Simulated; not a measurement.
# ZnSe (F-43m): V_Zn, q = +1

One charge state (+1) of a vacancy in ZnSe (F-43m), run in a cell of 54 host atoms with 1 Zn taken out.

Program: an electronic-structure code. Level of theory: plane-wave PAW DFT, r2SCAN; relaxation and single points of a defect supercell at fixed charge in a uniform background. Results are calculated unless marked as measured.

## (1) The structure

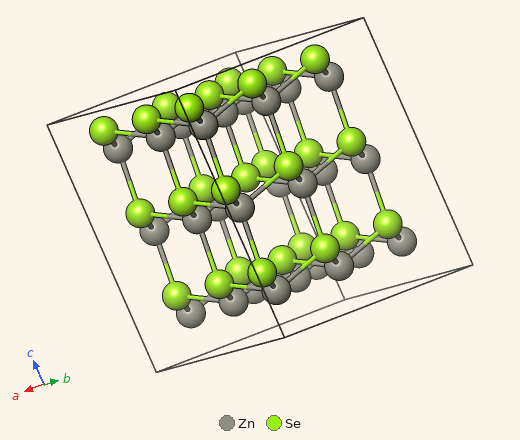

Start, viewed from a free direction; zinc grey, selenium green.

The cell holds 53 atoms: 26 Zn and 27 Se. Its edges and angles: a = 12.017 Å, b = 12.017 Å, c = 12.017 Å, α = 60.0°, β = 60.0°, γ = 60.0°. It derives from ZnSe (space group F-43m). Nearest the centre at fractional (0.333, 0.667, 0.667): Se30 at 2.45 Å, Se34 at 2.45 Å, Se35 at 2.45 Å, Se18 at 2.45 Å, Zn50 at 4.01 Å, Zn46 at 4.01 Å, Zn52 at 4.01 Å, Zn29 at 4.01 Å. The cell carries charge +1.

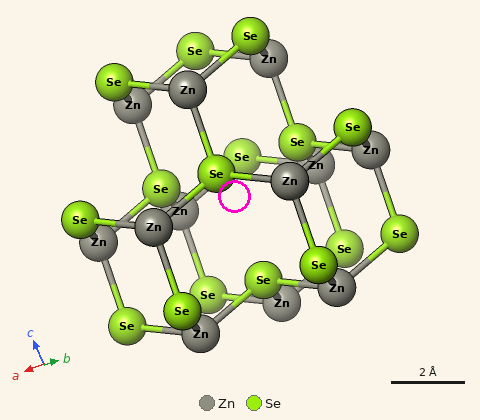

The atoms within 5 Å of the centre. A ring marks the centre wherever it is empty.

The host's dielectric constants go in as inputs: 7.48 for the electrons alone, 10.54 with the ions, computed on the host (DFPT, PBEsol, on the r2SCAN cell), and a cell off the functional's own equilibrium shifts the ionic part.

The cell's shortest repeat is 12.0 Å.

The run is spin-polarised, with the moment locked to 3 μB.

## (2) Relaxation, r2SCAN

Random displacements of about 0.05 Å break the site symmetry at the start, so that the relaxation can reach a distorted minimum if there is one. Forces are taken at one point at (¼, ¼, ¼). The cell holds 1 electron fewer than the neutral one, with a uniform background that keeps it neutral on the whole. The moment is locked at 3 μB to get this spin state; other moments, where tried, are runs of their own.

The input, qp1_M3.relax/input.yaml:

```yaml
crystal:
  lattice:
    - [0.0, 8.4973275, 8.4973275]
    - [8.4973275, 0.0, 8.4973275]
    - [8.4973275, 8.4973275, 0.0]
  atoms:
    - { symbol: Zn, position: [0.0, 0.0, 0.0] }
    - { symbol: Se, position: [0.08333333, 0.08333333, 0.08333333] }
    - { symbol: Zn, position: [0.0, 0.0, 0.33333333] }
    - { symbol: Se, position: [0.08333333, 0.08333333, 0.41666667] }
    - { symbol: Zn, position: [0.0, 0.0, 0.66666667] }
    - { symbol: Se, position: [0.08333333, 0.08333333, 0.75] }
    - { symbol: Zn, position: [0.0, 0.33333333, 0.0] }
    - { symbol: Se, position: [0.08333333, 0.41666667, 0.08333333] }
    - { symbol: Zn, position: [0.0, 0.33333333, 0.33333333] }
    - { symbol: Se, position: [0.08333333, 0.41666667, 0.41666667] }
    - { symbol: Zn, position: [0.0, 0.33333333, 0.66666667] }
    - { symbol: Se, position: [0.08333333, 0.41666667, 0.75] }
    - { symbol: Zn, position: [0.0, 0.66666667, 0.0] }
    - { symbol: Se, position: [0.08333333, 0.75, 0.08333333] }
    - { symbol: Zn, position: [0.0, 0.66666667, 0.33333333] }
    - { symbol: Se, position: [0.08333333, 0.75, 0.41666667] }
    - { symbol: Zn, position: [0.0, 0.66666667, 0.66666667] }
    - { symbol: Se, position: [0.08333333, 0.75, 0.75] }
    - { symbol: Zn, position: [0.33333333, 0.0, 0.0] }
    - { symbol: Se, position: [0.41666667, 0.08333333, 0.08333333] }
    - { symbol: Zn, position: [0.33333333, 0.0, 0.33333333] }
    - { symbol: Se, position: [0.41666667, 0.08333333, 0.41666667] }
    - { symbol: Zn, position: [0.33333333, 0.0, 0.66666667] }
    - { symbol: Se, position: [0.41666667, 0.08333333, 0.75] }
    - { symbol: Zn, position: [0.33333333, 0.33333333, 0.0] }
    - { symbol: Se, position: [0.41666667, 0.41666667, 0.08333333] }
    - { symbol: Zn, position: [0.33333333, 0.33333333, 0.33333333] }
    - { symbol: Se, position: [0.41666667, 0.41666667, 0.41666667] }
    - { symbol: Zn, position: [0.33333333, 0.33333333, 0.66666667] }
    - { symbol: Se, position: [0.41666667, 0.41666667, 0.75] }
    - { symbol: Zn, position: [0.33333333, 0.66666667, 0.0] }
    - { symbol: Se, position: [0.41666667, 0.75, 0.08333333] }
    - { symbol: Zn, position: [0.33333333, 0.66666667, 0.33333333] }
    - { symbol: Se, position: [0.41666667, 0.75, 0.41666667] }
    - { symbol: Se, position: [0.41666667, 0.75, 0.75] }
    - { symbol: Zn, position: [0.66666667, 0.0, 0.0] }
    - { symbol: Se, position: [0.75, 0.08333333, 0.08333333] }
    - { symbol: Zn, position: [0.66666667, 0.0, 0.33333333] }
    - { symbol: Se, position: [0.75, 0.08333333, 0.41666667] }
    - { symbol: Zn, position: [0.66666667, 0.0, 0.66666667] }
    - { symbol: Se, position: [0.75, 0.08333333, 0.75] }
    - { symbol: Zn, position: [0.66666667, 0.33333333, 0.0] }
    - { symbol: Se, position: [0.75, 0.41666667, 0.08333333] }
    - { symbol: Zn, position: [0.66666667, 0.33333333, 0.33333333] }
    - { symbol: Se, position: [0.75, 0.41666667, 0.41666667] }
    - { symbol: Zn, position: [0.66666667, 0.33333333, 0.66666667] }
    - { symbol: Se, position: [0.75, 0.41666667, 0.75] }
    - { symbol: Zn, position: [0.66666667, 0.66666667, 0.0] }
    - { symbol: Se, position: [0.75, 0.75, 0.08333333] }
    - { symbol: Zn, position: [0.66666667, 0.66666667, 0.33333333] }
    - { symbol: Se, position: [0.75, 0.75, 0.41666667] }
    - { symbol: Zn, position: [0.66666667, 0.66666667, 0.66666667] }
    - { symbol: Se, position: [0.75, 0.75, 0.75] }
  host:
    repeats: [3, 3, 3]
    atoms:
      - { symbol: Zn, position: [0.0, 0.0, 0.0] }
      - { symbol: Se, position: [0.25, 0.25, 0.25] }
total_charge: 1
basis:
  ecutwfc: 500
  xc_grid: 2
hamiltonian:
  xc: r2scan
  pseudopotentials: { kind: paw, paw: { folder: soft_1 } }
kpoints:
  mp_grid: { grid: [1, 1, 1], shift: [0.25, 0.25, 0.25] }
magnetization:
  spin_polarized: true
  initial_magnetization: 3
  spin_locking: { lock_magnetization: hard }
scf:
  occupations: { method: fixed }
  max_iter: 100
output:
  forces: true
  charged_corrections:
    epsilon: 7.48
    static_epsilon: 10.54
    defect_position: [0.333333, 0.666667, 0.666667]
relax:
  f_tol: 0.02
  max_steps: 80
  random_displacement: { amplitude: 0.05, seed: 4562 }
checkpoint:
  write: "../qp1_M3.relax.run"
  compress: false
  write_wavefunctions: true
  write_every: 100000
```

Launch:

```bash
$ dft run input.yaml --threads 6 --pin off --max-ram 37683MiB --backend cuda --events-out ev --progress --plain --runs-dir out
```

Numbers of over 12 decimals in the logs are rounded to 6 here.

Output:

```text
[... repeated set-up lines and file paths are left out, and long positions are rounded to six places ...]
Warning: This run holds its total moment fixed (magnetization.spin_locking.lock_magnetization: hard) and mixes its density by anderson or broyden (scf.mixing.algorithm, typed or taken by auto). [...]
Engine: dft, x86_64-unknown-linux-gnu
Pseudopotentials: kind: paw
Pseudopotential: Zn, paw, valence charge 12, recommended cutoff 500 eV (meta_gga), soft_1/Zn.paw
Pseudopotential: Se, paw, valence charge 16, recommended cutoff 500 eV (meta_gga), soft_1/Se.paw
Functional definition: r2SCAN
  parameter k0 = 0.174
  parameter k1 = 0.065
  parameter a1 = 4.9479
  exchange = r2scan_x(k0 = k0, k1 = k1, a1 = a1)
  correlation = r2scan_c
device memory: the entry about to start is reckoned to put 10.1 GiB on a device that reports 51.4 GiB free
GPU FFT provider: cuFFT
GPU libraries: cuBLAS 13.8.2, cuFFT 12.4.0, cuSOLVER 12.3.4
Crystal: 53 atoms, lattice volume = 1227.092 Å³
Basis set: ecut = 500 eV, 30923 PW (Γ), exchange–correlation on 180×180×180 points (8 copies of the dense FFT grid, shifted against one another)
Bands: 448, of which v1, the nominal top of the filled ones, is band 372 counted from 1 (371 counted from 0)
Symmetry: 1 space group operations
k-points: 1
Non-local potential: Zn, projectors of the file, l = 0: 2, l = 1: 2, l = 2: 3, l = 3: 1
Non-local potential: Se, projectors of the file, l = 0: 2, l = 1: 2, l = 2: 3, l = 3: 1
PAW form: soft (Blöchl's): semilocal exchange-correlation on the pseudo side does not see the compensation charge
PAW frozen core: Zn, regenerated for the run's functional (the file was generated under x = pbe(κ = 0.804, μ = 0.219515), c = pbe(β = 0.066725))
PAW frozen core: Se, regenerated for the run's functional (the file was generated under x = pbe(κ = 0.804, μ = 0.219515), c = pbe(β = 0.066725))
PAW one-centre angular grid: Zn, 590 points (default); XC on 160 Gauss nodes
PAW one-centre angular grid: Se, 590 points (default); XC on 160 Gauss nodes
Initial density: superposition of atomic densities (chi_scale 0.1, normalization cell, long waves kept (reshape's long-wave potential 0.19 eV rms))
Starting moments: Σ|m| = 3 μB on 53 of 53 sites
Initial wavefunctions: pseudopotential atomic-orbital guess
GPU buffer pool allocated for 729000 grid points (all kernels)
GPU transforms: local potential and band sums: pruned to the plane-wave sphere, on 90×90×90
Functional: x = r2scan, c = r2scan; τ floored in thin density (d = 2e-4 eV/Å³)
SCF iter   1: F=—  HF=-234431.970257 eV  |F-HF|=—  |Δ(HF+E_count)|=         —  Δρ=4.11e-2 (↑3.58e-2 ↓4.11e-2)  dr2=4.27e1  dr2_τ=5.16e-2  dr2_m=5.42e-1  M=3.000 μB ∫|m|=3.059 μB  β_m=1.20  ethr=3.10e-3  ⟨swp⟩=4.0  Hψ=2996  notcnv=0  defer=138
preconditioner: auto → Resta (q_TF=auto, 2.509 Å⁻¹)  ε∞=4.2  [insulator: Δε(μ)=0.325 eV  Ē_g=12.807 eV  n_scr=330 (ndim 8)  ℏωp=23.1 eV  f_vac=0.062  ε∞_Penn≈4.2]
spin=Collinear: Resta preconditioning applied to the charge; magnetization (m = ρ↑ − ρ↓) channel mixes plain (no charge-response kernel on spin).
SCF iter   2: F=—  HF=-234423.987463 eV  |F-HF|=—  |Δ(HF+E_count)|=    7.98e0  Δρ=1.98e-2 (↑1.98e-2 ↓1.90e-2)  dr2=1.29e1  dr2_τ=1.65e-2  dr2_m=1.41e-2  M=3.000 μB ∫|m|=3.332 μB  β_m=1.20  ethr=3.10e-3  ⟨swp⟩=2.0  Hψ=1429  notcnv=0  defer=142  κ⁻¹=1.0e0(r=1)
SCF iter   3: F=—  HF=-234421.770832 eV  |F-HF|=—  |Δ(HF+E_count)|=    2.22e0  Δρ=6.40e-3 (↑6.40e-3 ↓6.06e-3)  dr2=1.36e0  dr2_τ=4.04e-3  dr2_m=2.81e-2  M=3.000 μB ∫|m|=3.371 μB  β_m=1.20  ethr=1.74e-3  ⟨swp⟩=2.5  Hψ=1309  notcnv=0  defer=148  κ⁻¹=4.6e-2(r=2)
SCF iter   4: F=—  HF=-234421.684861 eV  |F-HF|=—  |Δ(HF+E_count)|=   8.60e-2  Δρ=6.10e-3 (↑3.79e-3 ↓6.10e-3)  dr2=1.73e0  dr2_τ=4.09e-3  dr2_m=6.83e-2  M=3.000 μB ∫|m|=3.382 μB  β_m=1.20  ethr=1.83e-4  ⟨swp⟩=2.5  Hψ=1426  notcnv=0  defer=149  κ⁻¹=3.4e-2(r=3)
SCF iter   5: F=—  HF=-234421.750412 eV  |F-HF|=—  |Δ(HF+E_count)|=   6.56e-2  Δρ=5.88e-3 (↑3.66e-3 ↓5.88e-3)  dr2=1.79e0  dr2_τ=3.39e-3  dr2_m=5.38e-2  M=3.000 μB ∫|m|=3.390 μB  β_m=1.20  ethr=1.83e-4  ⟨swp⟩=2.0  Hψ=967  notcnv=0  defer=145  κ⁻¹=7.7e-4(r=4)
SCF iter   6: F=—  HF=-234421.724420 eV  |F-HF|=—  |Δ(HF+E_count)|=   2.60e-2  Δρ=4.91e-3 (↑3.46e-3 ↓4.91e-3)  dr2=1.18e0  dr2_τ=1.95e-3  dr2_m=3.00e-2  M=3.000 μB ∫|m|=3.372 μB  β_m=1.20  ethr=1.83e-4  ⟨swp⟩=2.0  Hψ=1014  notcnv=0  defer=149  κ⁻¹=6.6e-4(r=5)
SCF iter   7: F=—  HF=-234422.084777 eV  |F-HF|=—  |Δ(HF+E_count)|=   3.60e-1  Δρ=7.92e-3 (↑1.52e-3 ↓7.92e-3)  dr2=2.89e0  dr2_τ=8.63e-3  dr2_m=1.83e-1  M=3.000 μB ∫|m|=3.423 μB  β_m=1.20  ethr=1.58e-4  ⟨swp⟩=3.5  Hψ=1456  notcnv=0  defer=149  κ⁻¹=2.5e-4(r=6)
SCF iter   8: F=—  HF=-234422.134930 eV  |F-HF|=—  |Δ(HF+E_count)|=   5.02e-2  Δρ=7.39e-3 (↑1.25e-3 ↓7.39e-3)  dr2=2.65e0  dr2_τ=7.48e-3  dr2_m=1.55e-1  M=3.000 μB ∫|m|=3.440 μB  β_m=1.20  ethr=1.58e-4  ⟨swp⟩=2.0  Hψ=1001  notcnv=0  defer=148  κ⁻¹=2.2e-4(r=7)
SCF iter   9: F=—  HF=-234421.988462 eV  |F-HF|=—  |Δ(HF+E_count)|=   1.46e-1  Δρ=4.09e-3 (↑8.84e-4 ↓4.09e-3)  dr2=8.13e-1  dr2_τ=2.20e-3  dr2_m=4.88e-2  M=3.000 μB ∫|m|=3.354 μB  β_m=1.20  ethr=1.58e-4  ⟨swp⟩=3.0  Hψ=1217  notcnv=0  defer=148  κ⁻¹=2.0e-4(r=8)
SCF iter  10: F=—  HF=-234421.949574 eV  |F-HF|=—  |Δ(HF+E_count)|=   3.89e-2  Δρ=2.47e-3 (↑8.49e-4 ↓2.47e-3)  dr2=3.20e-1  dr2_τ=8.25e-4  dr2_m=1.59e-2  M=3.000 μB ∫|m|=3.310 μB  β_m=1.20  ethr=1.09e-4  ⟨swp⟩=2.0  Hψ=1302  notcnv=0  defer=148  κ⁻¹=2.7e-4(r=8)
SCF iter  11: F=—  HF=-234421.917313 eV  |F-HF|=—  |Δ(HF+E_count)|=   3.23e-2  Δρ=8.46e-4 (↑5.81e-4 ↓8.46e-4)  dr2=3.10e-2  dr2_τ=7.42e-5  dr2_m=1.17e-3  M=3.000 μB ∫|m|=3.295 μB  β_m=1.20  ethr=4.30e-5  ⟨swp⟩=2.5  Hψ=1324  notcnv=0  defer=149  κ⁻¹=2.3e-4(r=8)
SCF iter  12: F=—  HF=-234421.914941 eV  |F-HF|=—  |Δ(HF+E_count)|=   2.37e-3  Δρ=8.10e-4 (↑4.44e-4 ↓8.10e-4)  dr2=2.95e-2  dr2_τ=6.61e-5  dr2_m=1.09e-3  M=3.000 μB ∫|m|=3.301 μB  β_m=1.20  ethr=4.17e-6  ⟨swp⟩=2.0  Hψ=1198  notcnv=0  defer=149  κ⁻¹=2.4e-4(r=8)
SCF iter  13: F=—  HF=-234421.913423 eV  |F-HF|=—  |Δ(HF+E_count)|=   1.52e-3  Δρ=4.11e-4 (↑2.81e-4 ↓4.11e-4)  dr2=8.40e-3  dr2_τ=2.51e-5  dr2_m=4.38e-4  M=3.000 μB ∫|m|=3.299 μB  β_m=1.20  ethr=3.97e-6  ⟨swp⟩=2.0  Hψ=1203  notcnv=0  defer=149  κ⁻¹=6.6e-5(r=8)
SCF iter  14: F=—  HF=-234421.912408 eV  |F-HF|=—  |Δ(HF+E_count)|=   1.02e-3  Δρ=2.84e-4 (↑2.16e-4 ↓2.84e-4)  dr2=3.33e-3  dr2_τ=8.33e-6  dr2_m=1.22e-4  M=3.000 μB ∫|m|=3.295 μB  β_m=1.20  ethr=1.13e-6  ⟨swp⟩=2.0  Hψ=1294  notcnv=0  defer=149  κ⁻¹=4.4e-5(r=8)
[...]
SCF iter   8: F=—  HF=-234422.480475 eV  |F-HF|=—  |Δ(HF+E_count)|=   4.74e-6  Δρ=8.25e-6 (↑5.70e-6 ↓8.25e-6)  dr2=3.44e-6  dr2_τ=1.31e-8  dr2_m=1.27e-7  M=3.000 μB ∫|m|=3.313 μB  β_m=1.20  ethr=3.03e-9  ⟨swp⟩=2.0  Hψ=1249  notcnv=0  defer=141  κ⁻¹=7.7e-5(r=7)
SCF iter   9: F=—  HF=-234422.480476 eV  |F-HF|=—  |Δ(HF+E_count)|=   2.35e-7  Δρ=6.78e-6 (↑4.94e-6 ↓6.78e-6)  dr2=2.90e-6  dr2_τ=5.52e-9  dr2_m=5.44e-8  M=3.000 μB ∫|m|=3.313 μB  β_m=1.20  ethr=4.63e-10  ⟨swp⟩=2.0  Hψ=1204  notcnv=0  defer=141  κ⁻¹=1.2e-5(r=8)
SCF iter  10: F=—  HF=-234422.480476 eV  |F-HF|=—  |Δ(HF+E_count)|=   9.50e-8  Δρ=3.75e-6 (↑2.39e-6 ↓3.75e-6)  dr2=6.08e-7  dr2_τ=4.10e-9  dr2_m=3.67e-8  M=3.000 μB ∫|m|=3.313 μB  β_m=1.20  ethr=3.90e-10  ⟨swp⟩=2.0  Hψ=1419  notcnv=0  defer=141  κ⁻¹=7.8e-6(r=8)
SCF iter  11: F=—  HF=-234422.480476 eV  |F-HF|=—  |Δ(HF+E_count)|=   6.22e-8  Δρ=2.47e-6 (↑1.45e-6 ↓2.47e-6)  dr2=3.47e-7  dr2_τ=8.39e-10  dr2_m=1.19e-8  M=3.000 μB ∫|m|=3.313 μB  β_m=1.20  ethr=8.19e-11  ⟨swp⟩=2.0  Hψ=1243  notcnv=0  defer=141  κ⁻¹=9.0e-6(r=8)
SCF iter  12: F=—  HF=-234422.480476 eV  |F-HF|=—  |Δ(HF+E_count)|=   1.49e-8  Δρ=1.07e-6 (↑1.02e-6 ↓1.07e-6)  dr2=6.29e-8  dr2_τ=1.73e-10  dr2_m=1.66e-9  M=3.000 μB ∫|m|=3.313 μB  β_m=1.20  ethr=1.35e-11  ⟨swp⟩=2.0  Hψ=2633  notcnv=0  κ⁻¹=5.0e-5(r=8)
SCF iter  13: F=—  HF=-234422.480476 eV  |F-HF|=—  |Δ(HF+E_count)|=   2.81e-8  Δρ=7.93e-7 (↑5.82e-7 ↓7.93e-7)  dr2=2.34e-8  dr2_τ=8.10e-11  dr2_m=9.50e-10  M=3.000 μB ∫|m|=3.313 μB  β_m=1.20  ethr=8.46e-12  ⟨swp⟩=3.0  Hψ=2387  notcnv=0  κ⁻¹=1.5e-5(r=8)
SCF iter  14: F=-234422.480476 eV  HF=-234422.480476 eV  |F-HF|=2.79e-9  |Δ(HF+E_count)|=   1.16e-9  Δρ=5.39e-7 (↑5.09e-7 ↓5.39e-7)  dr2=1.22e-8  dr2_τ=2.34e-11  dr2_m=6.67e-11  M=3.000 μB ∫|m|=3.313 μB  ethr=3.15e-12  ⟨swp⟩=3.0  Hψ=2078  notcnv=0
SCF 12 converged in 14 iterations: F = -234422.480476 eV  dr2 = 1.22e-8
relax step  12: F+E_penalty+E_count = -234422.48047580 eV  Δ(F+E_penalty+E_count) = -9.795e-4 eV  max|allowed force component| = 9.452e-3 eV/Å  Δτ_max = 0.0097 Å  (14 SCF iters, accepted)
NSCF: frozen V_eff on 1 k-points
the band table was solved once a step of the walk had ended and its energy, with any forces and stress, was formed, with the checks that follow a solve (3949 applications of the Hamiltonian). They found nothing against the state; [...]
iter 1 solved again at ethr=1.67e-12 eV; its pass at ethr=3.10e-3 eV (dr2=1.24e-8 eV) is discarded
SCF iter   1: F=—  HF=-234422.480476 eV  |F-HF|=—  |Δ(HF+E_count)|=         —  Δρ=5.39e-7 (↑5.09e-7 ↓5.39e-7)  dr2=1.21e-8  dr2_τ=2.34e-11  dr2_m=6.75e-11  M=3.000 μB ∫|m|=3.313 μB  β_m=1.20  ethr=1.67e-12  ⟨swp⟩=2.0  Hψ=2986  notcnv=0
SCF iter   2: F=-234422.480476 eV  HF=-234422.480476 eV  |F-HF|=2.15e-9  |Δ(HF+E_count)|=   2.59e-9  Δρ=3.96e-7 (↑3.93e-7 ↓3.96e-7)  dr2=7.20e-9  dr2_τ=1.32e-11  dr2_m=3.50e-12  M=3.000 μB ∫|m|=3.313 μB  ethr=1.63e-12  ⟨swp⟩=2.0  Hψ=1647  notcnv=0
SCF 13 converged in 2 iterations: F = -234422.480476 eV  dr2 = 7.20e-9
NSCF: frozen V_eff on 1 k-points
the band table was solved once a step of the walk had ended and its energy, with any forces and stress, was formed, with the checks that follow a solve (3136 applications of the Hamiltonian). They found nothing against the state; [...]
SCF converged after 2 iterations
Stability not checked: this state was not tested for a lower state beside it, because the mixer in use, unlike msr1, does not test its closes by its own steps (another_mixer; see scf.mixing.algorithm and scf.lower_state_search)
Magnetization: 3.0000 μB (373.0000 up, 370.0000 down)
Absolute magnetization: 3.2716 μB (∫|ρ↑−ρ↓|, with the PAW one-centre terms)
Spin contamination: 0.0099 ħ² per cell (⟨S²⟩ above its minimum at these occupations)
Per-site moments (μB) at R_I (Å): [(0.00170813, 1.007126), (0.014500, 1.007126), (0.00205554, 1.007650), [... 50 left out ...]
Free energy (F): -234422.480476 eV
Harris-Foulkes:  -234422.480476 eV  (|F-HF|=2.15e-9)
Internal energy: -234422.480476 eV  (E = F + TS)
E sigma→0 (E₀):  -234422.480476 eV
Fermi energy:    5.954484 (↑ 5.964102, ↓ 5.821895) eV
--- Per-component energies (eV) ---
  E_band       = -11127.654740
  E_kinetic    = 6785.130925
  E_local      = -130186.627913  (includes V_loc(G=0)·N_el)
  E_nonlocal   = 11928.237459
  E_hartree    = 60418.614379
  E_xc         = -3984.340862
  E_vxc        = -3935.783673  (∫ρ·V_xc dr)
  E_paw        = -107654.325778  (= ΣΔE_a)
  E_vpaw       = -16752.440448  (= ΣTr[D̂ρ^β])
  E_aug_tail   = 0.001870  (compensation charges beyond the density's cutoff)
  E_vtau       = 196.598247  (kinetic-family band-sum trace: ∫τ·v_τ [+ j·A + Jᵃ·Aᵃ] dr)
  E_ewald      = -71676.773996
  E_core_change = -52.396559  (= ΣΔE_core)
  E_smearing   = -0.000000  (= −TS)
  E_closure    = -0.000000  (closes the sum)
  E_deformation_potential = 12.062926  (in the stress; not in F)
  Σ components = -234422.480476   (vs F -234422.480476, Δ=0.00e0)
--- Forces (eV/Å), atoms counted from 1 ---
  atom   1  Zn    -0.00431973    -0.00102326     0.00153699
  atom   2  Se     0.00218713     0.00324344     0.00171266
  [... 14 atoms left out ...]
  atom  17  Zn    -0.00537012    -0.00450747     0.00022271
  atom  18  Se     0.00119056    -0.00258371    -0.00470770
  [... 10 atoms left out ...]
  atom  29  Zn    -0.00252721    -0.00543254    -0.00535569
  atom  30  Se    -0.00139912     0.00488537    -0.00513423
  [... 2 atoms left out ...]
  atom  33  Zn     0.00222247    -0.00411637    -0.00299174
  atom  34  Se    -0.00574537    -0.00606030    -0.00075774
  atom  35  Se    -0.00207994    -0.00296741    -0.00706724
  [... 10 atoms left out ...]
  atom  46  Zn    -0.00400437    -0.00142071    -0.00083382
  [... 3 atoms left out ...]
  atom  50  Zn    -0.00072911    -0.00039743     0.00099793
  [... 1 atom left out ...]
  atom  52  Zn     0.00019123     0.00044034     0.00204753
  [... 1 atom left out ...]
  max |Σ_I F_I| component: 5.63e-4 eV/Å
--- Charged-cell corrections in eV (Makov–Payne, q = +1.000 e, ε = 10.540) ---
  F (periodic)     = -234422.480476  (uncorrected; the corrections below are reported, never added to it)
  E_corr1          = +0.184287  (monopole, q²α_M/2εL)
  F Makov-Payne    = -234422.296189  (F + E_corr1; no measured alignment; for a localised charge, not one spread in a band: unchecked)
  no potential alignment in this run, which stands beside a crystal: run the host's input off dft write-host-input, and read the two finished runs by dft place-levels (neither reads a slab, a wire or a sheet, whose cell leaves a vacuum)
--- Band table (eV) ---
  k-point 0 ↑: bands = ["-42.1831", "-42.1311", "-42.1311", "-41.9795", [... 440 left out ...] "14.1621", "14.1626", "14.2872", "14.3381"]
  k-point 0 ↓: bands = ["-42.0423", "-42.0172", "-42.0171", "-41.9509", [... 440 left out ...] "14.1840", "14.1845", "14.3126", "14.3702"]
--- Relaxed structure (12 steps of the walk, 9 accepted, 0 SCFs on fresh bases) ---
  F+E_penalty+E_count = -234422.48047580 eV   max|allowed force component| = 9.452e-3 eV/Å
  atoms:
    - { symbol: Zn, position: [1.08333547453644e-5, -9.951005671659228e-5, 9.359352171158978e-6] }
    - { symbol: Se, position: [0.082633, 0.082968, 0.083153] }
    [... 14 atoms left out ...]
    - { symbol: Zn, position: [0.002983, 0.667180, 0.667577] }
    - { symbol: Se, position: [0.084225, 0.749669, 0.749780] }
    [... 10 atoms left out ...]
    - { symbol: Zn, position: [0.334070, 0.336061, 0.667492] }
    - { symbol: Se, position: [0.416092, 0.417794, 0.749612] }
    [... 2 atoms left out ...]
    - { symbol: Zn, position: [0.334100, 0.667175, 0.336605] }
    - { symbol: Se, position: [0.416130, 0.749595, 0.418162] }
    - { symbol: Se, position: [0.421993, 0.755750, 0.755414] }
    [... 10 atoms left out ...]
    - { symbol: Zn, position: [0.663445, 0.335075, 0.666761] }
    [... 3 atoms left out ...]
    - { symbol: Zn, position: [0.663483, 0.666598, 0.335228] }
    [... 1 atom left out ...]
    - { symbol: Zn, position: [0.671684, 0.663814, 0.663730] }
    [... 1 atom left out ...]
```

Elapsed: 38 s, on 1 × NVIDIA H100 80GB HBM3 with 6 threads of AMD EPYC 7R13 (Zen 3), shared host; peak memory 3.3 GiB.

(Part 1 of 2 ends here.)

[Logs are printed without paths, hosts, clocks, repeated set-up lines and the standing remarks that a program may print on its own settings, such as how far it seeks lower states.]

[Hosts, paths, dates, database ids (printed as entryN), source tags and the programs' standing remarks are cut or masked in the printed files.]

[A defect's name tells the site on which it was built; relaxed atoms can leave that site.]

[For some hosts the program warned that the k-mesh of the response run may be too coarse for force constants and the static dielectric constant; such warnings are not shown here.]
